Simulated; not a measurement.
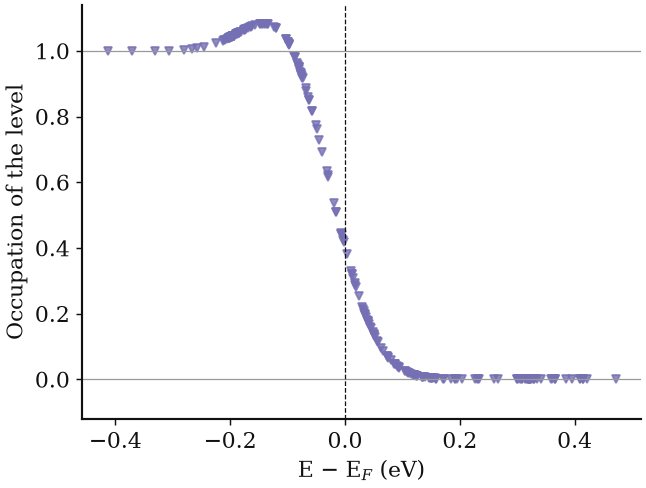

Occupations of the one-electron levels of the k mesh against their energy, from a run on NdSb, space group Fm-3m (No. 225), 2 atoms in the cell, with the program.

Name the smearing function and its width.

Answer. cold (Marzari-Vanderbilt) smearing with a width of 0.1 eV. The occupations overshoot 1 below the Fermi level (up to 1.08) but never turn negative, and they are not symmetric about it.

Timing: the run behind this (2 atoms in its input) took 47 s on one thread of Arm Neoverse V1. The host was shared with other jobs. The program was a development build.
